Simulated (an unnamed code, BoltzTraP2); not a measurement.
# ZnO (zincite): band edges, effective masses and transport

Aim: where do the bands of ZnO (zincite) have their extrema, how heavy are electrons and holes, and what Seebeck coefficient follows?

Main program and level: unnamed code; DFT PBE, scalar-relativistic, plane waves, PAW.

The experiments to compare with:

For ZnO, wurtzite (bulk crystal), “Band structure of ZnO from resonant x-ray emission spectroscopy” (2008, arxiv:0805.4641) quotes earlier work: band gap (fundamental direct gap at Gamma, experimental literature value) 3.4 eV [Rounded literature value quoted in passing for comparison with theory; sample, method and …].

## 1. The structure

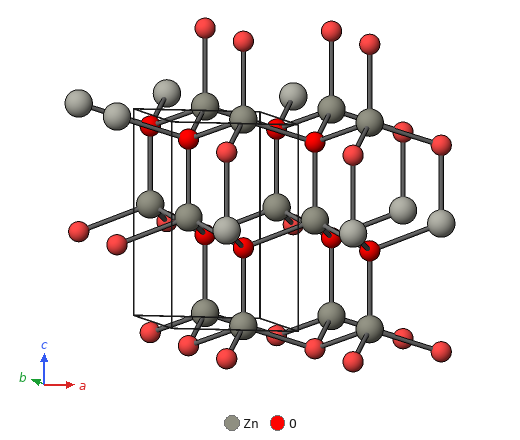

The cell as given, slightly off an axis (zinc grey, oxygen red). 2×2×1 cells are drawn. Some periodic images of atoms are drawn too.

## 2. A first look on a coarse mesh

A coarse mesh with broad smearing shows cheaply whether there is a gap and how far the cell is from rest. The later settings follow from it.

Input file input.yaml:

```yaml
crystal:
  lattice:
    - [3.249308, 0.0, 0.0]
    - [-1.624654, 2.813983, 0.0]
    - [0.0, 0.0, 5.205709]
  atoms:
    - { symbol: Zn, position: [0.333333, 0.666667, 0.5] }
    - { symbol: Zn, position: [0.666667, 0.333333, 0.0] }
    - { symbol: O, position: [0.666667, 0.333333, 0.37901] }
    - { symbol: O, position: [0.333333, 0.666667, 0.87901] }
kpoints:
  mp_grid: { grid: [6, 6, 4] }
hamiltonian:
  xc: pbe
scf:
  occupations: { method: gaussian, width: 0.05 }
output:
  forces: true
  stress: true
  eigenvalues: true
```

Run with:

```console
$ dft run input.yaml --threads 4 --pin off --max-ram 9216MiB --backend cpu --events-out ev --progress --plain --runs-dir out
```

Numbers of over 12 decimals in the logs are rounded to 6 here.

Log:

```text
Warning: the atoms were moved onto the symmetric positions of the space group found under crystal.symmetry.tolerance 1.0e-5 (fractional; no operation is sought that the atoms, as they stand in a round, miss by more than twice it, and no atom is moved by as much as it), and the run uses the moved positions. Before a round's move an operation carried an atom to 3.25e-6 Å from where it should land, the largest such dist [...]
Engine: dft, aarch64-unknown-linux-gnu
Pseudopotentials: kind: paw
Pseudopotential: Zn, paw, valence charge 12, recommended cutoff 420 eV (normal), Zn.paw
Pseudopotential: O, paw, valence charge 6, recommended cutoff 420 eV (normal), O.paw
Functional definition: PBE
  parameter kappa = 0.804
  parameter beta = 0.066725
  exchange = pbe_x(kappa = kappa, mu = beta*pi^2/3)
  correlation = pbe_c(beta = beta)
Crystal: 4 atoms, lattice volume = 47.598 Å³
Basis set: ecut = 420 eV, 941 PW (Γ), exchange–correlation on 48×48×72 points (8 copies of the dense FFT grid, shifted against one another)
Bands: 22, of which v1, the nominal top of the filled ones, is band 18 counted from 1 (17 counted from 0)
Symmetry: 12 space group operations
Space group: P63mc (ITA 186), of the structure as read, at distance tolerance 3.6e-5 Å
k-points: 21 of 144 (time reversal used)
Non-local potential: Zn, projectors of the file, l = 0: 2, l = 1: 2, l = 2: 3, l = 3: 1
Non-local potential: O, projectors of the file, l = 0: 2, l = 1: 2, l = 2: 1
PAW form: soft (Blöchl's): semilocal exchange-correlation on the pseudo side does not see the compensation charge
PAW one-centre angular grid: Zn, 590 points (default); XC on 64 Gauss nodes
PAW one-centre angular grid: O, 110 points (default); XC on 64 Gauss nodes
Initial density: superposition of atomic densities (neutral atoms: chi_scale 0, normalization atom), corrected by the library's trained network
Initial wavefunctions: pseudopotential atomic-orbital guess
Functional: x = pbe(κ = 0.804, μ = 0.219515), c = pbe(β = 0.066725)
SCF iter   1: F=—  HF=-7773.663479 eV  |F-HF|=—  |Δ(HF+E_count)|=         —  Δρ=7.01e-4  dr2=8.05e-5  ethr=1.77e-3  ⟨swp⟩=6.3  Hψ=2094  notcnv=0
preconditioner: auto → Resta (q_TF=auto, 2.604 Å⁻¹)  ε∞=7.5  [insulator: Δε(μ)=0.806 eV  Ē_g=12.689 eV  σ=0.050 eV  W_gap=1.00  n_scr=22 (ndim 8)  ℏωp=32.3 eV  f_vac=0.035  D(μ)=0.00/eV (n_scr^D=0)  ε∞_Penn≈7.5]
SCF iter   2: F=—  HF=-7773.664284 eV  |F-HF|=—  |Δ(HF+E_count)|=   8.05e-4  Δρ=3.86e-4  dr2=2.30e-5  ethr=2.24e-7  ⟨swp⟩=2.7  Hψ=1115  notcnv=0
SCF iter   3: F=—  HF=-7773.664374 eV  |F-HF|=—  |Δ(HF+E_count)|=   9.01e-5  Δρ=2.17e-4  dr2=1.10e-5  ethr=6.38e-8  ⟨swp⟩=2.0  Hψ=797  notcnv=0
SCF iter   4: F=—  HF=-7773.664410 eV  |F-HF|=—  |Δ(HF+E_count)|=   3.53e-5  Δρ=6.91e-5  dr2=1.72e-6  ethr=3.05e-8  ⟨swp⟩=2.0  Hψ=822  notcnv=0
SCF iter   5: F=—  HF=-7773.664410 eV  |F-HF|=—  |Δ(HF+E_count)|=   3.04e-7  Δρ=2.06e-5  dr2=1.86e-7  ethr=4.79e-9  ⟨swp⟩=2.6  Hψ=776  notcnv=0
SCF iter   6: F=-7773.664410 eV  HF=-7773.664410 eV  |F-HF|=4.73e-8  |Δ(HF+E_count)|=   3.15e-7  Δρ=1.18e-5  dr2=3.60e-8  ethr=2.78e-10  ⟨swp⟩=5.1  Hψ=2037  notcnv=0
SCF 1 converged in 6 iterations: F = -7773.664410 eV  dr2 = 3.60e-8
  greatest PAW one-centre occupation: 0.987 electrons in one spin orbital (limit 2), on the Zn atom at site 1 (counted from 0), in its partial waves of l = 2
SCF converged after 6 iterations
Free energy (F): -7773.664410 eV
Harris-Foulkes:  -7773.664410 eV  (|F-HF|=4.73e-8)
Internal energy: -7773.664410 eV  (E = F + TS)
E sigma→0 (E₀):  -7773.664410 eV
Fermi energy:    7.626565 eV
--- Per-component energies (eV) ---
  E_band       = 65.670298
  E_kinetic    = 611.981978
  E_local      = -4003.517001  (includes V_loc(G=0)·N_el)
  E_nonlocal   = 1335.456601
  E_hartree    = 1645.610091
  E_xc         = -420.043256
  E_vxc        = -289.979929  (∫ρ·V_xc dr)
  E_paw        = -3980.562226  (= ΣΔE_a)
  E_vpaw       = -879.500731  (= ΣTr[D̂ρ^β])
  E_aug_tail   = 0.004245  (compensation charges beyond the density's cutoff)
  E_ewald      = -2962.594842
  E_smearing   = -0.000000  (= −TS)
  E_closure    = 0.000000  (closes the sum)
  Σ components = -7773.664410   (vs F -7773.664410, Δ=0.00e0)
--- Forces (eV/Å), atoms counted from 1 ---
  atom   1  Zn     0.00000000    -0.00000000    -0.06971706
  atom   2  Zn     0.00000000     0.00000000    -0.06971706
  atom   3  O      0.00000000    -0.00000000     0.06970396
  atom   4  O      0.00000000     0.00000000     0.06970396
  max |Σ_I F_I| component: 2.62e-5 eV/Å
--- Stress (GPa, compression-positive) ---
        4.354868       0.000000       0.000000
        0.000000       4.354868       0.000000
        0.000000      -0.000000       6.025318
  P = ⅓ Tr σ = 4.9117 GPa (49.117 kbar)
--- Band table (eV; the first three rows and the last of 21) ---
  k-point 0: bands = [... 14 lower, 6.4135, 7.1510, 7.2238, 7.2238, 8.0272, 12.4535, 15.4891, 20.0998]
  k-point 1: bands = [... 14 lower, 6.5344, 6.5344, 7.1074, 7.1074, 9.1640, 11.9452, 15.9577, 19.6002]
  k-point 2: bands = [... 14 lower, 6.8233, 6.8233, 6.8233, 6.8233, 10.6946, 10.6946, 17.3556, 17.3556]
  k-point 20: bands = [... 14 lower, 4.5491, 4.5491, 5.9982, 5.9982, 15.2417, 15.2417, 15.2609, 15.2609]
```

Elapsed: 1.1 s, on 4 threads of Arm Neoverse V2, shared host; peak memory 0.32 GiB; 2.5 s of CPU time.

Reading the cycles: dr2 is the Hartree energy of the density residual (eV), the measure of convergence; HF is the Harris–Foulkes estimate of the energy, which meets the free energy F at convergence.

A gap read on the k-mesh alone can miss the band edges.

Numbers from this step:

| Quantity | Value |
| --- | --- |
| free energy | -7773.6644 eV |
| pressure | 4.912 GPa |
| energy per atom | -1943.4161 eV |
| volume per atom | 11.90 Å³ |
| VBM k | 0, 0, 0 |
| CBM k | 0, 0, 0 |
| gap on the ground-state mesh | 0.8034 eV |
| direct gap on the ground-state mesh | 0.8034 eV |

Force by atom:

```tsv
atom	x (eV/Å)	y (eV/Å)	z (eV/Å)	size
Zn1	0.0000	0.0000	-0.0697	0.0697
Zn2	0.0000	0.0000	-0.0697	0.0697
O3	0.0000	0.0000	0.0697	0.0697
O4	0.0000	0.0000	0.0697	0.0697
```

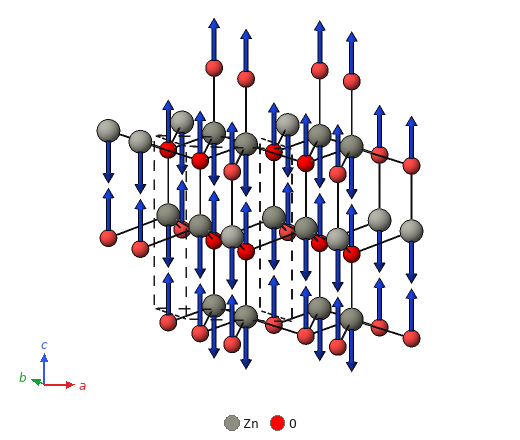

Force as arrows, the longest 0.0697 eV/Å. 2×2×1 cells are drawn. Some periodic images of atoms are drawn too.

The cell starts compressed (4.9 GPa), and the mesh shows a gap of 0.80 eV.

## 3. The cell as tabulated

The cell keeps its given size, so that the results do not carry the functional's error in volume. The ions relax in it.

input.yaml, the sections that differ from step 2:

```yaml
kpoints:
  mp_grid: { grid: [9, 9, 6] }
scf:
  occupations: { method: gaussian, width: 0.02 }
output:
  forces: true
  stress: true
  eigenvalues: true
  populations: true
  write_density: true
  write_potential: true
  elf: true
  volumetric_format: npy
relax:
  adjacent_minimum: "off"
  f_tol: 0.001
  max_steps: 60
# crystal, hamiltonian: as in step 2
```

Log:

```text
[...]
Warning: output.stress: scf.convergence.dr2_threshold = 1e-9 eV (the default of a walk held to its f_tol) is looser than the 4e-10 eV advised for a printed stress (1e-10 eV for each atom of the cell: 4). What an SCF threshold leaves in a stress goes as its square root, and in the free energy as the threshold itself, and one threshold admits the most on a small cell: [figures from the program's tests cut] Every solve  [...]
[...]
Crystal: 4 atoms, lattice volume = 47.598 Å³
Basis set: ecut = 420 eV, 941 PW (Γ), exchange–correlation on 48×48×72 points (8 copies of the dense FFT grid, shifted against one another)
Bands: 22, of which v1, the nominal top of the filled ones, is band 18 counted from 1 (17 counted from 0)
Symmetry: 12 space group operations
[...]
k-points: 48 of 486 (time reversal used)
[...]
SCF iter   1: F=—  HF=-7773.665158 eV  |F-HF|=—  |Δ(HF+E_count)|=         —  Δρ=6.58e-4  dr2=6.12e-5  ethr=1.77e-3  ⟨swp⟩=6.0  Hψ=4788  notcnv=0
[...]
SCF iter   6: F=-7773.666474 eV  HF=-7773.666474 eV  |F-HF|=5.06e-8  |Δ(HF+E_count)|=   4.00e-7  Δρ=1.30e-5  dr2=5.94e-8  ethr=2.78e-10  ⟨swp⟩=9.0  Hψ=7848  notcnv=0
SCF 1 converged in 6 iterations: F = -7773.666474 eV  dr2 = 5.94e-8
[...]
relax step   1: F+E_penalty+E_count = -7773.66647356 eV  Δ(F+E_penalty+E_count) = +0.000e0 eV  max|allowed force component| = 6.982e-2 eV/Å  Δτ_max = 0.0000 Å  (6 SCF iters, dr2 threshold 1.00e-7 eV, accepted)
[...]
iter 1 solved again at ethr=2.80e-8 eV; its pass at ethr=3.10e-3 eV (dr2=1.01e-5 eV) is discarded
[...]
SCF iter   3: F=-7773.666722 eV  HF=-7773.666722 eV  |F-HF|=6.50e-9  |Δ(HF+E_count)|=   7.49e-7  Δρ=1.28e-5  dr2=5.56e-8  ethr=8.46e-10  ⟨swp⟩=6.3  Hψ=7438  notcnv=0
SCF 2 converged in 3 iterations: F = -7773.666722 eV  dr2 = 5.56e-8
relax step   2: F+E_penalty+E_count = -7773.66672181 eV  Δ(F+E_penalty+E_count) = -2.483e-4 eV  max|allowed force component| = 5.632e-2 eV/Å  Δτ_max = 0.0010 Å  (3 SCF iters, dr2 threshold 3.05e-7 eV, accepted)
SCF iter   1: F=—  HF=-7773.667241 eV  |F-HF|=—  |Δ(HF+E_count)|=         —  Δρ=9.51e-4  dr2=1.83e-4  ethr=5.07e-6  ⟨swp⟩=3.1  Hψ=3049  notcnv=0
[...]
SCF iter   5: F=-7773.667201 eV  HF=-7773.667201 eV  |F-HF|=2.84e-9  |Δ(HF+E_count)|=   4.40e-7  Δρ=8.03e-6  dr2=3.19e-8  ethr=5.51e-10  ⟨swp⟩=6.0  Hψ=7298  notcnv=0
SCF 3 converged in 5 iterations: F = -7773.667201 eV  dr2 = 3.19e-8
relax step   3: F+E_penalty+E_count = -7773.66720094 eV  Δ(F+E_penalty+E_count) = -4.791e-4 eV  max|allowed force component| = 2.347e-3 eV/Å  Δτ_max = 0.0041 Å  (5 SCF iters, dr2 threshold 1.98e-7 eV, accepted)
[...]
relax step   4: F+E_penalty+E_count = -7773.66720095 eV  Δ(F+E_penalty+E_count) = -1.127e-8 eV  max|allowed force component| = 2.366e-3 eV/Å  Δτ_max = 0.0000 Å  (4 SCF iters, accepted)
SCF iter   1: F=—  HF=-7773.667161 eV  |F-HF|=—  |Δ(HF+E_count)|=         —  Δρ=4.64e-5  dr2=4.19e-7  ethr=1.14e-8  ⟨swp⟩=2.0  Hψ=2690  notcnv=0
[...]
SCF iter   5: F=-7773.667202 eV  HF=-7773.667202 eV  |F-HF|=4.91e-11  |Δ(HF+E_count)|=  3.71e-10  Δρ=7.92e-7  dr2=2.69e-10  ethr=2.78e-12  ⟨swp⟩=6.0  Hψ=5406  notcnv=0
SCF 5 converged in 5 iterations: F = -7773.667202 eV  dr2 = 2.69e-10
relax step   5: F+E_penalty+E_count = -7773.66720182 eV  Δ(F+E_penalty+E_count) = -8.693e-7 eV  max|allowed force component| = 1.309e-4 eV/Å  Δτ_max = 0.0002 Å  (5 SCF iters, accepted)
SCF converged after 5 iterations
Free energy (F): -7773.667202 eV
[...]
Internal energy: -7773.667202 eV  (E = F + TS)
E sigma→0 (E₀):  -7773.667202 eV
Fermi energy:    7.626940 eV
[...]
--- Forces (eV/Å), atoms counted from 1 ---
  atom   1  Zn    -0.00000000    -0.00000000     0.00013539
  atom   2  Zn     0.00000000     0.00000000     0.00013539
  atom   3  O      0.00000000    -0.00000000    -0.00012638
  atom   4  O     -0.00000000     0.00000000    -0.00012638
  max |Σ_I F_I| component: 1.80e-5 eV/Å
--- Stress (GPa, compression-positive) ---
        4.662894       0.000000       0.000000
        0.000000       4.662894       0.000000
        0.000000       0.000000       5.376427
  P = ⅓ Tr σ = 4.9007 GPa (49.007 kbar)
--- Band table (eV; the first three rows and the last of 48) ---
  k-point 0: bands = [... 14 lower, 6.4321, 7.1373, 7.2250, 7.2250, 8.0285, 12.4425, 15.4796, 20.0965]
  k-point 1: bands = [... 14 lower, 6.4862, 6.5855, 7.1726, 7.1726, 8.6720, 12.2118, 15.6857, 20.0991]
  k-point 2: bands = [... 14 lower, 6.6338, 6.6338, 7.0305, 7.0305, 9.6768, 11.5850, 16.3014, 18.7691]
  k-point 47: bands = [... 14 lower, 4.5278, 4.5278, 6.0041, 6.0041, 15.2475, 15.2475, 15.2611, 15.2611]
--- Relaxed structure (5 steps of the walk, 5 accepted, 0 SCFs on fresh bases) ---
  F+E_penalty+E_count = -7773.66720182 eV   max|allowed force component| = 1.309e-4 eV/Å
  atoms:
    - { symbol: Zn, position: [0.333333, 0.666667, 0.498984] }
    - { symbol: Zn, position: [0.666667, 0.333333, -0.00101553] }
    - { symbol: O, position: [0.666667, 0.333333, 0.380026] }
    - { symbol: O, position: [0.333333, 0.666667, 0.880026] }
--- Löwdin populations: 4 sites ---
  site symbol       q [e]
     0     Zn     10.5734
     1     Zn     10.5734
     2      O      7.2543
     3      O      7.2543
  spilling = 0.009572 (of n_electrons = 36.000000)
```

Wall time 6.2 s (4 threads); peak memory 0.4 GiB.

The steps of the relaxation:

```tsv
step	energy less that of the first step (eV)	largest force component (eV/Å)
1	0.0000	0.0698
2	-0.0002	0.0563
3	-0.0007	0.0023
4	-0.0007	0.0024
5	-0.0007	0.0001
```

Forces are held to the 12 operations that the run works with; a distortion that breaks them can't arise in this run.

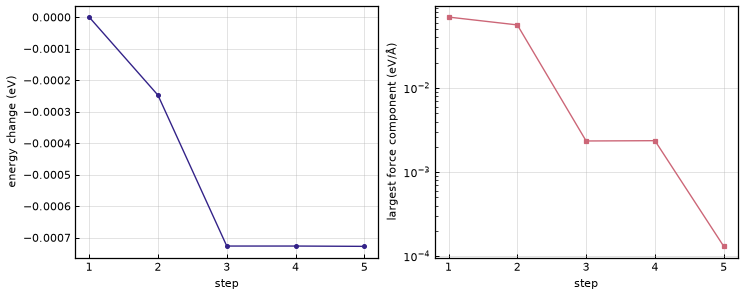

Energy and largest force along the relaxation.

The relaxed structure:

```xyz
4
Lattice="3.2493 0.0000 0.0000 -1.6247 2.8140 0.0000 0.0000 0.0000 5.2057" Properties=species:S:1:pos:R:3 pbc="T T T"
Zn    0.0000    1.8760    2.5976
Zn    1.6247    0.9380   -0.0053
O     1.6247    0.9380    1.9783
O     0.0000    1.8760    4.5812
```

This step gave:

| Quantity | Value |
| --- | --- |
| free energy | -7773.6672 eV |
| pressure | 4.901 GPa |
| energy per atom | -1943.4168 eV |
| gap on the ground-state mesh | 0.8035 eV |
| direct gap on the ground-state mesh | 0.8035 eV |

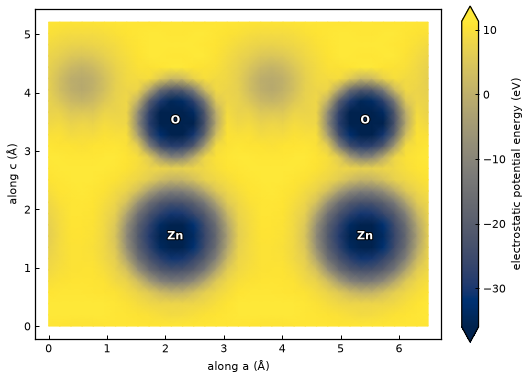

Electrostatic potential energy in the ac plane at fractional y = 0.333, with atoms of Zn and O within 0.2 Å of it. With pseudopotentials it is smooth inside the atoms' cores, unlike the true potential. The map starts off the cell's origin, so that atoms lie inside it.

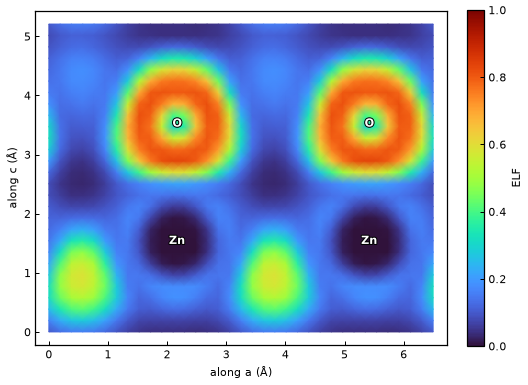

ELF in the ac plane at fractional y = 0.333, with atoms of Zn and O within 0.2 Å of it. It is the smooth field of the valence electrons, not physical close to the nuclei. The map starts off the cell's origin, so that atoms lie inside it.

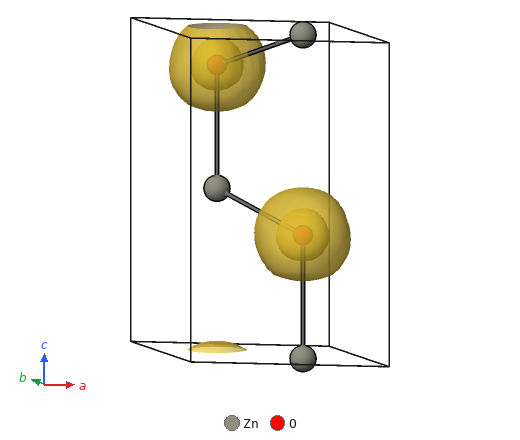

Surface of ELF = 0.75.

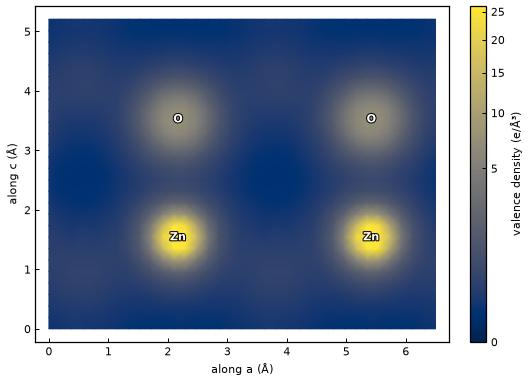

Valence density in the ac plane at fractional y = 0.333, with atoms of Zn and O within 0.2 Å of it. It is the smooth field of the valence electrons, not physical close to the nuclei. The map starts off the cell's origin, so that atoms lie inside it. The colour scale is stretched toward low values.

## 4. Bands over the whole zone

A mesh of 24×24×12 points at fixed density shows where the extrema lie and feeds the interpolation.

Input file input.yaml:

```yaml
crystal:
  lattice:
    - [3.2493078425, 0.0, 0.0]
    - [-1.6246539213, 2.8139831364, 0.0]
    - [0.0, 0.0, 5.205709]
  atoms:
    - { symbol: Zn, position: [0.3333333333, 0.6666666667, 0.4989844651] }
    - { symbol: Zn, position: [0.6666666667, 0.3333333333, -0.0010155349] }
    - { symbol: O, position: [0.6666666667, 0.3333333333, 0.3800255349] }
    - { symbol: O, position: [0.3333333333, 0.6666666667, 0.8800255349] }
kpoints:
  mp_grid: { grid: [9, 9, 6] }
  band_path:
    path:
      - [[0.0, 0.0, 0.0], [0.5, 0.0, 0.0], [0.33333333, 0.33333333, 0.0], [0.0, 0.0, 0.0], [0.0, 0.0, 0.5], [0.5, 0.0, 0.5], [0.33333333, 0.33333333, 0.5], [0.0, 0.0, 0.5]]
      - [[0.5, 0.0, 0.5], [0.5, 0.0, 0.0]]
      - [[0.33333333, 0.33333333, 0.5], [0.33333333, 0.33333333, 0.0]]
    npoints: 8
hamiltonian:
  xc: pbe
scf:
  occupations: { method: gaussian, width: 0.01 }
  n_extra_bands: 10
output:
  eigenvalues: true
  boltztrap: { nscf_kmesh: [24, 24, 12] }
checkpoint:
  read: start.run
  write: ck
  compress: false
  write_wavefunctions: false
  write_every: 100000
```

Log:

```text
Warning: checkpoint.read: basis.xc_grid differs: saved 2, current 1 (points along each axis for each point of the dense box; where the key is left out runs that use forces, runs that use the stress, dielectric runs by a finite field, finite-displacement phonons, runs of phonons.displacement_patterns under a GGA or a meta-GGA, phonons by method: dfpt, dielectric runs by the response, runs on support functions, runs on [...]
[...]
Crystal: 4 atoms, lattice volume = 47.598 Å³
Basis set: ecut = 420 eV, 941 PW (Γ)
Bands: 28, of which v1, the nominal top of the filled ones, is band 18 counted from 1 (17 counted from 0)
Symmetry: 12 space group operations
[...]
k-points: 48 of 486 (time reversal used)
[...]
SCF iter   2: F=-7773.667299 eV  HF=-7773.667299 eV  |F-HF|=3.61e-9  |Δ(HF+E_count)|=   3.41e-8  Δρ=4.63e-6  dr2=2.63e-9  ethr=2.74e-11  ⟨swp⟩=3.9  Hψ=3868  notcnv=0
SCF 1 converged in 2 iterations: F = -7773.667299 eV  dr2 = 2.63e-9
[...]
NSCF: frozen V_eff on 75 k-points
[...]
SCF converged after 2 iterations
Free energy (F): -7773.667299 eV
[...]
Internal energy: -7773.667299 eV  (E = F + TS)
E sigma→0 (E₀):  -7773.667299 eV
Fermi energy:    7.626802 eV
[...]
--- Band table (eV; the first three rows and the last of 48) ---
  k-point 0: bands = [... 14 lower, 6.4320, 7.1373, 7.2250, 7.2250, 8.0285, 12.4426, 15.4797, 20.0965, ... 6 higher]
  k-point 1: bands = [... 14 lower, 6.4862, 6.5855, 7.1726, 7.1726, 8.6720, 12.2118, 15.6858, 20.0991, ... 6 higher]
  k-point 2: bands = [... 14 lower, 6.6337, 6.6337, 7.0305, 7.0305, 9.6769, 11.5851, 16.3014, 18.7690, ... 6 higher]
  k-point 47: bands = [... 14 lower, 4.5278, 4.5278, 6.0041, 6.0041, 15.2475, 15.2475, 15.2611, 15.2611, ... 6 higher]
```

Wall time 12 s (4 threads); peak memory 0.48 GiB.

Numbers from this step:

```yaml
free_energy: -7773.6673 eV
gap_on_the_ground_state_mesh: 0.8036 eV
direct_gap_on_the_ground_state_mesh: 0.8036 eV
```

The electronic bands at the labelled points (eV, zero at the Fermi level of the run; v1 is the highest filled band, c1 the lowest empty one):

```tsv
point	v4	v3	v2	v1	c1	c2
Γ	-1.20	-0.49	-0.40	-0.40	0.40	4.82
M	-3.22	-2.67	-1.67	-1.25	5.39	6.47
K	-3.93	-2.31	-2.31	-2.14	7.29	7.29
Γ	-1.20	-0.49	-0.40	-0.40	0.40	4.82
A	-0.79	-0.79	-0.79	-0.79	3.07	3.07
L	-1.92	-1.92	-1.75	-1.75	5.34	5.34
H	-3.10	-3.10	-1.62	-1.62	7.62	7.62
A	-0.79	-0.79	-0.79	-0.79	3.07	3.07
jump to L	-1.92	-1.92	-1.75	-1.75	5.34	5.34
M	-3.22	-2.67	-1.67	-1.25	5.39	6.47
jump to H	-3.10	-3.10	-1.62	-1.62	7.62	7.62
K	-3.93	-2.31	-2.31	-2.14	7.29	7.29
```

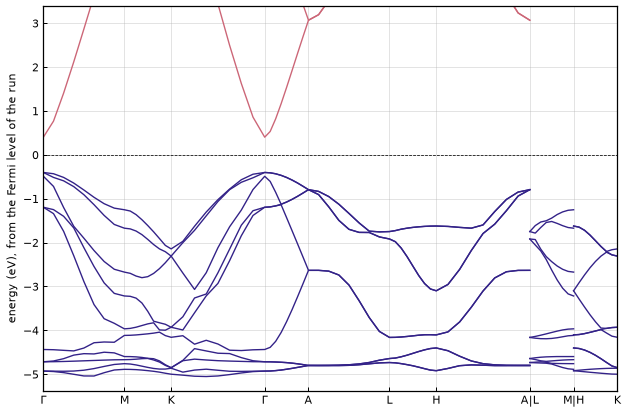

Electronic bands along the path; lines of filled and empty bands in two colours.

On this path the gap is direct, 0.80 eV, with the valence top at Γ and the conduction bottom at Γ.

[end of part 1 of 3]

[Launcher and loader lines and one remark on files are left out of these logs.]

[Logs are printed without paths, hosts, clocks, repeated set-up lines and the standing remarks that a program may print on its own settings, such as how far it seeks lower states.]

[Hosts, paths, dates, database ids (printed as entryN), source tags and the programs' standing remarks are cut or masked in the printed files.]
